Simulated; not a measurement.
**Charge state −1 of Mo_Ru in RuS2 (Pa-3)**

One charge state (−1) of a substitutional impurity in RuS2 (Pa-3), run in a cell of 24 host atoms with 1 Ru taken out and 1 Mo put in.

Program: an electronic-structure code. Level of theory: plane-wave PAW DFT, PBEsol; relaxation and single points of a defect supercell at fixed charge in a uniform background. Results are calculated unless marked as measured.

### Step 1. Set-up

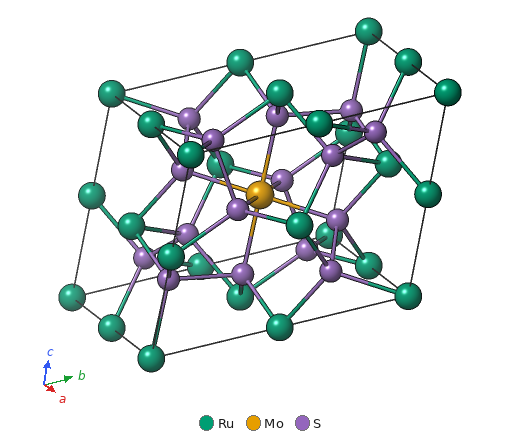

The cell as given, slightly off an axis (ruthenium teal, molybdenum orange, sulfur purple). Bonds to atoms that aren't drawn are left out. Some periodic images of atoms are drawn too.

The cell holds 24 atoms: 7 Ru, 1 Mo and 16 S. Its edges and angles: a = 7.892 Å, b = 7.892 Å, c = 7.892 Å, α = 60.0°, β = 60.0°, γ = 60.0°. It derives from RuS2 (space group Pa-3). Nearest the centre at fractional (0.500, 0.500, 0.500): Mo8 at 0.00 Å, S14 at 2.34 Å, S12 at 2.34 Å, S19 at 2.34 Å, S9 at 2.34 Å, S24 at 2.34 Å, S21 at 2.34 Å, S10 at 3.54 Å. The cell carries charge −1.

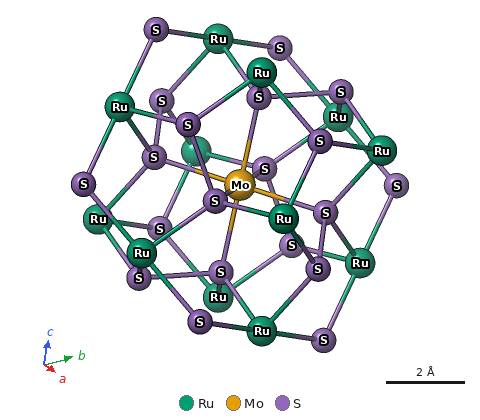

The atoms within 5 Å of the centre.

The host's dielectric constants go in as inputs: 16.58 for the electrons alone, 20.97 with the ions, computed on the host (DFPT, PBEsol).

The cell's shortest repeat is 7.9 Å.

The total moment is held at 1 μB.

### Step 2. Relaxing the atoms, PBEsol

The atoms start from small random displacements, which break the site symmetry. Forces are taken on a 2×2×2 shifted mesh. The cell holds 1 electron more than the neutral one, with a uniform background that keeps it neutral on the whole. The electron count is odd, so at least one spin is unpaired; this run locks the moment at 1 μB.

Input file qm1_M1.relax/input.yaml:

```yaml
crystal:
  lattice:
    - [0.0, 5.58082813, 5.58082813]
    - [5.58082813, 0.0, 5.58082813]
    - [5.58082813, 5.58082813, 0.0]
  atoms:
    - { symbol: Ru, position: [0.0, 0.5, 0.5] }
    - { symbol: Ru, position: [0.5, 0.0, 0.0] }
    - { symbol: Ru, position: [0.0, 0.0, 0.5] }
    - { symbol: Ru, position: [0.5, 0.5, 0.0] }
    - { symbol: Ru, position: [0.0, 0.5, 0.0] }
    - { symbol: Ru, position: [0.5, 0.0, 0.5] }
    - { symbol: Ru, position: [0.0, 0.0, 0.0] }
    - { symbol: Mo, position: [0.5, 0.5, 0.5], spin: 1.0 }
    - { symbol: S, position: [0.30686084, 0.57941747, 0.80686084] }
    - { symbol: S, position: [0.80686084, 0.07941747, 0.30686084] }
    - { symbol: S, position: [0.07941747, 0.30686084, 0.80686084] }
    - { symbol: S, position: [0.57941747, 0.80686084, 0.30686084] }
    - { symbol: S, position: [0.30686084, 0.80686084, 0.07941747] }
    - { symbol: S, position: [0.80686084, 0.30686084, 0.57941747] }
    - { symbol: S, position: [0.30686084, 0.30686084, 0.30686084] }
    - { symbol: S, position: [0.80686084, 0.80686084, 0.80686084] }
    - { symbol: S, position: [0.19313916, 0.19313916, 0.19313916] }
    - { symbol: S, position: [0.69313916, 0.69313916, 0.69313916] }
    - { symbol: S, position: [0.19313916, 0.69313916, 0.42058253] }
    - { symbol: S, position: [0.69313916, 0.19313916, 0.92058253] }
    - { symbol: S, position: [0.42058253, 0.19313916, 0.69313916] }
    - { symbol: S, position: [0.92058253, 0.69313916, 0.19313916] }
    - { symbol: S, position: [0.19313916, 0.92058253, 0.69313916] }
    - { symbol: S, position: [0.69313916, 0.42058253, 0.19313916] }
  host:
    repeats: [1, 1, 1]
    atoms:
      - { symbol: Ru, position: [0.0, 0.5, 0.5] }
      - { symbol: Ru, position: [0.5, 0.0, 0.0] }
      # ... 22 more atoms of the perfect host
total_charge: -1
basis:
  ecutwfc: 420
  xc_grid: 2
hamiltonian:
  xc: pbesol
  pseudopotentials: { kind: paw, paw: { folder: soft_1 }, xc_functional: pbe }
kpoints:
  mp_grid: { grid: [2, 2, 2], shift: [0.5, 0.5, 0.5] }
magnetization:
  spin_polarized: true
  initial_magnetization: 1
  spin_locking: { lock_magnetization: hard }
scf:
  occupations: { method: fixed }
  max_iter: 100
output:
  forces: true
  charged_corrections:
    epsilon: 16.58
    static_epsilon: 20.97
    defect_position: [0.5, 0.5, 0.5]
relax:
  f_tol: 0.02
  max_steps: 80
  random_displacement: { seed: 1282 }
checkpoint:
  write: "../qm1_M1.relax.run"
  compress: false
  write_wavefunctions: true
  write_every: 100000
```

On the command line:

```console
$ dft run input.yaml --threads 4 --pin off --max-ram 15073MiB --backend cpu --events-out ev --progress --plain --runs-dir out
```

Numbers of over 12 decimals in the logs are rounded to 6 here.

Output:

```text
[... repeated set-up lines and file paths are left out, and long positions are rounded to six places ...]
Engine: dft, aarch64-unknown-linux-gnu
Pseudopotentials: kind: paw
Pseudopotential: Ru, paw, valence charge 16, recommended cutoff 420 eV (normal), soft_1/Ru.paw
Pseudopotential: Mo, paw, valence charge 14, recommended cutoff 420 eV (normal), soft_1/Mo.paw
Pseudopotential: S, paw, valence charge 6, recommended cutoff 420 eV (normal), soft_1/S.paw
Functional definition: PBEsol
  exchange = pbesol_x
  correlation = pbesol_c
Crystal: 24 atoms, lattice volume = 347.637 Å³
Basis set: ecut = 420 eV, 6855 PW (Γ), exchange–correlation on 108×108×108 points (8 copies of the dense FFT grid, shifted against one another)
Bands: 136, of which v1, the nominal top of the filled ones, is band 112 counted from 1 (111 counted from 0)
Symmetry: 1 space group operations
k-points: 4 of 8 (time reversal used)
Non-local potential: Ru, projectors of the file, l = 0: 3, l = 1: 2, l = 2: 2, l = 3: 1
Non-local potential: Mo, projectors of the file, l = 0: 3, l = 1: 2, l = 2: 2, l = 3: 1
Non-local potential: S, projectors of the file, l = 0: 2, l = 1: 2, l = 2: 1
PAW form: soft (Blöchl's): semilocal exchange-correlation on the pseudo side does not see the compensation charge
PAW frozen core: Ru, regenerated for the run's functional, and the local potential with it (the file was generated under x = pbe(κ = 0.804, μ = 0.219515), c = pbe(β = 0.066725))
PAW frozen core: Mo, regenerated for the run's functional, and the local potential with it (the file was generated under x = pbe(κ = 0.804, μ = 0.219515), c = pbe(β = 0.066725))
PAW frozen core: S, regenerated for the run's functional, and the local potential with it (the file was generated under x = pbe(κ = 0.804, μ = 0.219515), c = pbe(β = 0.066725))
PAW one-centre angular grid: Ru, 590 points (default); XC on 64 Gauss nodes
PAW one-centre angular grid: Mo, 590 points (default); XC on 64 Gauss nodes
PAW one-centre angular grid: S, 110 points (default); XC on 64 Gauss nodes
Initial density: superposition of atomic densities (chi_scale 0.1, normalization cell)
Starting moments: Σ|m| = 1 μB on 1 of 24 sites
Initial wavefunctions: pseudopotential atomic-orbital guess
Functional: x = pbesol(κ = 0.804, μ = 0.123457), c = pbesol(β = 0.046)
SCF iter   1: F=—  HF=-59778.764659 eV  |F-HF|=—  |Δ(HF+E_count)|=         —  Δρ=5.06e-2 (↑5.06e-2 ↓5.01e-2)  dr2=3.45e1  dr2_m=1.85e-1  M=1.000 μB ∫|m|=1.089 μB  β_m=0.30  ethr=3.10e-3  ⟨swp⟩=5.1  Hψ=4120  notcnv=0  defer=141
preconditioner: auto → Resta (q_TF=auto, 2.534 Å⁻¹)  ε∞=9.1  [insulator: Δε(μ)=0.108 eV  Ē_g=8.829 eV  n_scr=112 (ndim 8)  ℏωp=25.1 eV  f_vac=0.000  ε∞_Penn≈9.1]
spin=Collinear: Resta preconditioning applied to the charge; magnetization (m = ρ↑ − ρ↓) channel mixes plain (no charge-response kernel on spin).
SCF iter   2: F=—  HF=-59773.139268 eV  |F-HF|=—  |Δ(HF+E_count)|=    5.63e0  Δρ=2.65e-2 (↑2.65e-2 ↓2.57e-2)  dr2=4.36e0  dr2_m=9.61e-2  M=1.000 μB ∫|m|=1.081 μB  β_m=0.37  ethr=3.10e-3  ⟨swp⟩=4.0  Hψ=2484  notcnv=0  defer=177
SCF iter   3: F=—  HF=-59772.315725 eV  |F-HF|=—  |Δ(HF+E_count)|=   8.24e-1  Δρ=1.45e-2 (↑1.43e-2 ↓1.45e-2)  dr2=1.25e0  dr2_m=3.15e-2  M=1.000 μB ∫|m|=1.088 μB  β_m=0.62  ethr=1.95e-3  ⟨swp⟩=2.6  Hψ=1551  notcnv=0  defer=180
SCF iter   4: F=—  HF=-59772.082510 eV  |F-HF|=—  |Δ(HF+E_count)|=   2.33e-1  Δρ=4.61e-3 (↑4.61e-3 ↓3.80e-3)  dr2=5.34e-1  dr2_m=1.30e-3  M=1.000 μB ∫|m|=1.098 μB  β_m=0.53  ethr=5.59e-4  ⟨swp⟩=2.5  Hψ=1660  notcnv=0  defer=180
SCF iter   5: F=—  HF=-59772.023174 eV  |F-HF|=—  |Δ(HF+E_count)|=   5.93e-2  Δρ=9.61e-4 (↑9.61e-4 ↓9.47e-4)  dr2=1.01e-2  dr2_m=9.87e-5  M=1.000 μB ∫|m|=1.102 μB  β_m=0.76  ethr=2.39e-4  ⟨swp⟩=2.5  Hψ=1728  notcnv=0  defer=178
SCF iter   6: F=—  HF=-59772.024999 eV  |F-HF|=—  |Δ(HF+E_count)|=   1.83e-3  Δρ=7.56e-4 (↑7.37e-4 ↓7.56e-4)  dr2=1.47e-2  dr2_m=5.28e-6  M=1.000 μB ∫|m|=1.103 μB  β_m=0.76  ethr=4.54e-6  ⟨swp⟩=2.1  Hψ=1950  notcnv=0  defer=180
SCF iter   7: F=—  HF=-59772.023685 eV  |F-HF|=—  |Δ(HF+E_count)|=   1.31e-3  Δρ=2.02e-4 (↑1.89e-4 ↓2.02e-4)  dr2=6.85e-4  dr2_m=3.07e-6  M=1.000 μB ∫|m|=1.103 μB  β_m=0.74  ethr=4.54e-6  ⟨swp⟩=2.1  Hψ=1393  notcnv=0  defer=180
SCF iter   8: F=—  HF=-59772.023467 eV  |F-HF|=—  |Δ(HF+E_count)|=   2.18e-4  Δρ=5.14e-5 (↑4.89e-5 ↓5.14e-5)  dr2=4.12e-5  dr2_m=4.37e-7  M=1.000 μB ∫|m|=1.103 μB  β_m=0.85  ethr=3.07e-7  ⟨swp⟩=2.1  Hψ=1460  notcnv=0  defer=177
SCF iter   9: F=—  HF=-59772.023481 eV  |F-HF|=—  |Δ(HF+E_count)|=   1.33e-5  Δρ=6.20e-5 (↑6.05e-5 ↓6.20e-5)  dr2=1.05e-4  dr2_m=4.88e-8  M=1.000 μB ∫|m|=1.103 μB  β_m=0.85  ethr=4.48e-9  ⟨swp⟩=5.0  Hψ=3848  notcnv=0
SCF iter  10: F=-59772.023470 eV  HF=-59772.023470 eV  |F-HF|=2.08e-7  |Δ(HF+E_count)|=   1.08e-5  Δρ=6.02e-6 (↑6.02e-6 ↓5.53e-6)  dr2=5.42e-7  dr2_m=9.56e-9  M=1.000 μB ∫|m|=1.103 μB  ethr=4.48e-9  ⟨swp⟩=3.0  Hψ=3954  notcnv=0
SCF 1 converged in 10 iterations: F = -59772.023470 eV  dr2 = 5.42e-7
  greatest PAW one-centre occupation: 1.000 electrons in one spin orbital (limit 2), on the Ru atom at site 6 (counted from 0), in its partial waves of l = 0
relax step   1: F+E_penalty+E_count = -59772.02346964 eV  Δ(F+E_penalty+E_count) = +0.000e0 eV  max|allowed force component| = 1.386e0 eV/Å  Δτ_max = 0.0000 Å  (10 SCF iters, dr2 threshold 1.00e-5 eV, accepted)
[... the SCF cycles and remarks between the steps are left out from here to the last step ...]
relax step   2: F+E_penalty+E_count = -59772.32508618 eV  Δ(F+E_penalty+E_count) = -3.016e-1 eV  max|allowed force component| = 1.346e0 eV/Å  Δτ_max = 0.1303 Å  (7 SCF iters, dr2 threshold 1.00e-4 eV, accepted)
relax step   3: F+E_penalty+E_count = -59772.72021495 eV  Δ(F+E_penalty+E_count) = -3.951e-1 eV  max|allowed force component| = 3.564e-2 eV/Å  Δτ_max = 0.0890 Å  (6 SCF iters, dr2 threshold 1.00e-4 eV, accepted)
relax step   4: F+E_penalty+E_count = -59772.72024706 eV  Δ(F+E_penalty+E_count) = -3.211e-5 eV  max|allowed force component| = 3.551e-2 eV/Å  Δτ_max = 0.0000 Å  (6 SCF iters, accepted)
SCF iter   1: F=—  HF=-59772.720781 eV  |F-HF|=—  |Δ(HF+E_count)|=         —  Δρ=1.13e-4 (↑1.11e-4 ↓1.13e-4)  dr2=1.26e-4  dr2_m=1.35e-6  M=1.000 μB ∫|m|=1.117 μB  β_m=0.30  ethr=5.76e-7  ⟨swp⟩=5.0  Hψ=2283  notcnv=0  defer=180
SCF iter   2: F=—  HF=-59772.720769 eV  |F-HF|=—  |Δ(HF+E_count)|=   1.21e-5  Δρ=8.04e-5 (↑7.97e-5 ↓8.04e-5)  dr2=5.23e-5  dr2_m=7.51e-7  M=1.000 μB ∫|m|=1.117 μB  β_m=0.57  ethr=5.63e-8  ⟨swp⟩=2.0  Hψ=1618  notcnv=0  defer=175
SCF iter   3: F=—  HF=-59772.720572 eV  |F-HF|=—  |Δ(HF+E_count)|=   1.97e-4  Δρ=2.67e-5 (↑2.52e-5 ↓2.67e-5)  dr2=1.41e-5  dr2_m=4.47e-8  M=1.000 μB ∫|m|=1.118 μB  β_m=0.54  ethr=2.35e-8  ⟨swp⟩=2.1  Hψ=1408  notcnv=0  defer=146
SCF iter   4: F=—  HF=-59772.720571 eV  |F-HF|=—  |Δ(HF+E_count)|=   1.11e-6  Δρ=7.99e-6 (↑7.99e-6 ↓7.91e-6)  dr2=8.75e-7  dr2_m=7.07e-9  M=1.000 μB ∫|m|=1.118 μB  β_m=0.62  ethr=6.32e-9  ⟨swp⟩=2.1  Hψ=1434  notcnv=0  defer=146
SCF iter   5: F=—  HF=-59772.720571 eV  |F-HF|=—  |Δ(HF+E_count)|=   9.02e-8  Δρ=3.74e-6 (↑3.74e-6 ↓3.50e-6)  dr2=2.75e-7  dr2_m=1.48e-9  M=1.000 μB ∫|m|=1.118 μB  β_m=0.62  ethr=3.92e-10  ⟨swp⟩=2.0  Hψ=1698  notcnv=0  defer=146
SCF iter   6: F=-59772.720571 eV  HF=-59772.720571 eV  |F-HF|=1.97e-8  |Δ(HF+E_count)|=   3.20e-8  Δρ=1.35e-6 (↑1.22e-6 ↓1.35e-6)  dr2=3.23e-8  dr2_m=1.76e-10  M=1.000 μB ∫|m|=1.118 μB  ethr=4.48e-11  ⟨swp⟩=4.0  Hψ=3356  notcnv=0
SCF 5 converged in 6 iterations: F = -59772.720571 eV  dr2 = 3.23e-8
relax step   5: F+E_penalty+E_count = -59772.72057072 eV  Δ(F+E_penalty+E_count) = -3.237e-4 eV  max|allowed force component| = 3.582e-3 eV/Å  Δτ_max = 0.0032 Å  (6 SCF iters, accepted)
NSCF: frozen V_eff on 4 k-points
the band table was solved once a step of the walk had ended and its energy, with any forces and stress, was formed, with the checks that follow a solve (5327 applications of the Hamiltonian). They found nothing against the state; [...]
SCF converged after 6 iterations
Stability checked in part: among states of this total moment the steps that led to this state did not find it unstable. No probe was made; neither looks for a lower state of another moment (fixed_total_moment; see scf.lower_state_search)
Magnetization: 1.0000 μB (112.0000 up, 111.0000 down)
Absolute magnetization: 1.1181 μB (∫|ρ↑−ρ↓|, with the PAW one-centre terms)
Spin contamination: 0.0072 ħ² per cell (⟨S²⟩ above its minimum at these occupations)
Per-site moments (μB) at R_I (Å): [(0.017205, 0.959225), (0.025213, 0.957873), (0.025211, 0.957870), [... 21 left out ...]
Free energy (F): -59772.720571 eV
Harris-Foulkes:  -59772.720571 eV  (|F-HF|=1.97e-8)
Internal energy: -59772.720571 eV  (E = F + TS)
E sigma→0 (E₀):  -59772.720571 eV
Fermi energy:    14.120406 (↑ 14.120406, ↓ 14.027402) eV
--- Per-component energies (eV) ---
  E_band       = -879.562805
  E_kinetic    = 5419.967427
  E_local      = -15553.581069  (includes V_loc(G=0)·N_el)
  E_nonlocal   = 3617.988767
  E_hartree    = 5532.803554
  E_xc         = -2801.054432
  E_vxc        = -3088.036532  (∫ρ·V_xc dr)
  E_paw        = -36722.816711  (= ΣΔE_a)
  E_vpaw       = -2341.513067  (= ΣTr[D̂ρ^β])
  E_aug_tail   = 0.004377  (compensation charges beyond the density's cutoff)
  E_ewald      = -19269.006050
  E_core_change = 2.973567  (= ΣΔE_core)
  E_smearing   = -0.000000  (= −TS)
  E_closure    = 0.000000  (closes the sum)
  E_deformation_potential = -20.360153  (in the stress; not in F)
  Σ components = -59772.720571   (vs F -59772.720571, Δ=0.00e0)
--- Forces (eV/Å), atoms counted from 1 ---
  atom   1  Ru    -0.00007169     0.00025770    -0.00011342
  atom   2  Ru     0.00027862    -0.00034634     0.00039842
  atom   3  Ru    -0.00007996    -0.00004201    -0.00024487
  atom   4  Ru    -0.00016336    -0.00012074     0.00010643
  atom   5  Ru    -0.00051741     0.00024193     0.00006825
  atom   6  Ru     0.00023224     0.00008108     0.00004259
  atom   7  Ru    -0.00005743     0.00031300    -0.00023535
  atom   8  Mo    -0.00019085    -0.00052922     0.00066449
  atom   9  S      0.00297148     0.00141862    -0.00349352
  atom  10  S      0.00012153    -0.00083779    -0.00072187
  atom  11  S     -0.00084696    -0.00055882     0.00060117
  atom  12  S      0.00108012    -0.00335992     0.00215471
  atom  13  S     -0.00055198    -0.00012896    -0.00113529
  atom  14  S     -0.00321590     0.00269814     0.00155049
  atom  15  S      0.00003221     0.00027967    -0.00004359
  atom  16  S      0.00059446     0.00052953     0.00044869
  atom  17  S     -0.00042251    -0.00060365    -0.00055184
  atom  18  S     -0.00027670    -0.00008249    -0.00019923
  atom  19  S      0.00337415    -0.00259335    -0.00136948
  atom  20  S      0.00065015    -0.00015883     0.00067449
  atom  21  S     -0.00152095     0.00323288    -0.00307100
  atom  22  S      0.00072997     0.00059435     0.00026172
  atom  23  S      0.00003322     0.00073819     0.00062670
  atom  24  S     -0.00218015    -0.00102776     0.00358224
  max |Σ_I F_I| component: 4.82e-6 eV/Å
--- Charged-cell corrections in eV (Makov–Payne, q = -1.000 e, ε = 20.970) ---
  F (periodic)     = -59772.720571  (uncorrected; the corrections below are reported, never added to it)
  E_corr1          = +0.141033  (monopole, q²α_M/2εL)
  F Makov-Payne    = -59772.579538  (F + E_corr1; no measured alignment; for a localised charge, not one spread in a band: unchecked)
  no potential alignment in this run, which stands beside a crystal: run the host's input off dft write-host-input, and read the two finished runs by dft place-levels (neither reads a slab, a wire or a sheet, whose cell leaves a vacuum)
--- Band table (eV; the first three rows and the last of 8) ---
  k-point 0 ↑: bands = ["-58.1900", "-58.1896", "-58.1895", "-58.1689", [... 128 left out ...] "18.3236", "18.3711", "18.7905", "18.7905"]
  k-point 1 ↑: bands = ["-58.1898", "-58.1897", "-58.1895", "-58.1687", [... 128 left out ...] "17.7694", "17.8958", "18.4476", "18.6220"]
  [... further k-points left out ...]
--- Relaxed structure (5 steps of the walk, 5 accepted, 0 SCFs on fresh bases) ---
  F+E_penalty+E_count = -59772.72057072 eV   max|allowed force component| = 3.582e-3 eV/Å
  atoms:
    - { symbol: Ru, position: [0.000646, 0.500258, 0.499010] }
    - { symbol: Ru, position: [0.500652, 0.000251, -0.000988] }
    - { symbol: Ru, position: [0.000652, 0.000257, 0.499009] }
    - { symbol: Ru, position: [0.500648, 0.500255, -0.000989] }
    - { symbol: Ru, position: [0.000643, 0.500258, -0.000988] }
    - { symbol: Ru, position: [0.500649, 0.000257, 0.499009] }
    - { symbol: Ru, position: [0.000649, 0.000256, -0.000991] }
    - { symbol: Mo, position: [0.500648, 0.500250, 0.499017] }
    - { symbol: S, position: [0.305791, 0.579226, 0.809266] }
    - { symbol: S, position: [0.809923, 0.076599, 0.305273] }
    - { symbol: S, position: [0.076986, 0.306518, 0.808285] }
    - { symbol: S, position: [0.579624, 0.810515, 0.304153] }
    - { symbol: S, position: [0.306918, 0.809526, 0.075352] }
    - { symbol: S, position: [0.810906, 0.305395, 0.577983] }
    - { symbol: S, position: [0.308206, 0.307818, 0.306567] }
    - { symbol: S, position: [0.807899, 0.807504, 0.806258] }
    - { symbol: S, position: [0.193402, 0.193007, 0.191761] }
    - { symbol: S, position: [0.693089, 0.692700, 0.691452] }
    - { symbol: S, position: [0.190393, 0.695113, 0.420038] }
    - { symbol: S, position: [0.694387, 0.190983, 0.922668] }
    - { symbol: S, position: [0.421679, 0.190000, 0.693870] }
    - { symbol: S, position: [0.924303, 0.693990, 0.189742] }
    - { symbol: S, position: [0.191380, 0.923912, 0.692745] }
    - { symbol: S, position: [0.695505, 0.421279, 0.188752] }
```

The job ended after 77 s (4 threads of Arm Neoverse V1, shared host; peak memory 1.4 GiB).

Relaxation path:

```
step  energy less that of the first step (eV)  largest force component (eV/Å)
   1                                   0.0000                          1.3863
   2                                  -0.3016                          1.3456
   3                                  -0.6967                          0.0356
   4                                  -0.6968                          0.0355
   5                                  -0.6971                          0.0036
```

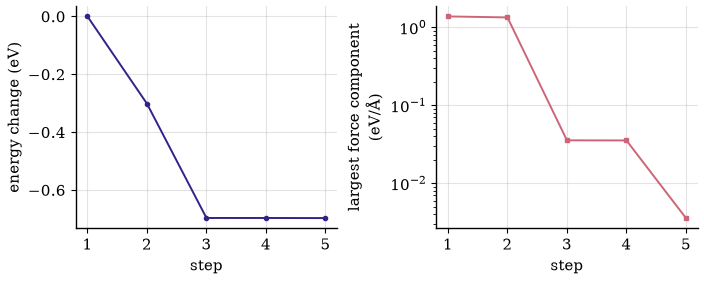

Energy and largest force along the relaxation.

The atoms that moved most (Å, from the sites as typed, ahead of the random displacement, the mean shift of all atoms taken out):

```
atom      dx      dy      dz  length
 S11   0.010  -0.004  -0.021   0.023
 S20   0.004   0.021  -0.010   0.023
 S10  -0.020   0.010  -0.004   0.023
 S13  -0.004  -0.020   0.010   0.023
 S23   0.020  -0.010   0.004   0.023
 S22  -0.010   0.004   0.020   0.023
 S12   0.009  -0.012   0.016   0.022
 S24  -0.016  -0.009   0.012   0.022
```

The relaxed structure:

```xyz
24
Lattice="0.0000 5.5808 5.5808 5.5808 0.0000 5.5808 5.5808 5.5808 0.0000" Properties=species:S:1:pos:R:3 pbc="T T T"
Ru    5.5767    2.7885    2.7955
Ru   -0.0041    2.7885    2.7955
Ru    2.7863    2.7885    0.0051
Ru    2.7863    2.7885    5.5859
Ru    2.7863   -0.0019    2.7954
Ru    2.7863    5.5789    2.7955
Ru   -0.0041   -0.0019    0.0051
Mo    5.5767    5.5790    5.5858
S     7.7489    6.2229    4.9391
S     2.1312    6.2237    4.9475
S     6.2215    4.9405    2.1403
S     6.2208    4.9322    7.7581
S     4.9384    2.1334    6.2307
S     4.9300    7.7512    6.2299
S     3.4288    3.4309    3.4379
S     9.0061    9.0083    9.0153
S     2.1473    2.1495    2.1565
S     7.7247    7.7269    7.7339
S     6.2235    3.4067    4.9419
S     6.2151    9.0245    4.9411
S     4.9327    6.2257    3.4137
S     4.9320    6.2173    9.0314
S     9.0223    4.9341    6.2243
S     3.4045    4.9349    6.2326
```

The largest force component ends at 0.0036 eV/Å, within the tolerance of 0.02 eV/Å. The energy fell by 0.70 eV, counted from the randomly displaced start.

Neighbours of Mo8 at the end:

```
atom  distance (Å)
 S21         2.356
  S9         2.356
 S14         2.356
 S19         2.356
 S24         2.356
 S12         2.356
 S20         3.563
 S10         3.563
 S23         3.563
 S22         3.563
 S11         3.563
 S13         3.563
```

[end of part 1 of 2]

[Logs are printed without paths, hosts, clocks, repeated set-up lines and the standing remarks that a program may print on its own settings, such as how far it seeks lower states.]

[Hosts, paths, dates, database ids (printed as entryN), source tags and the programs' standing remarks are cut or masked in the printed files.]

[A defect's name tells the site on which it was built; relaxed atoms can leave that site.]

[For some hosts the program warned that the k-mesh of the response run may be too coarse for force constants and the static dielectric constant; such warnings are not shown here.]
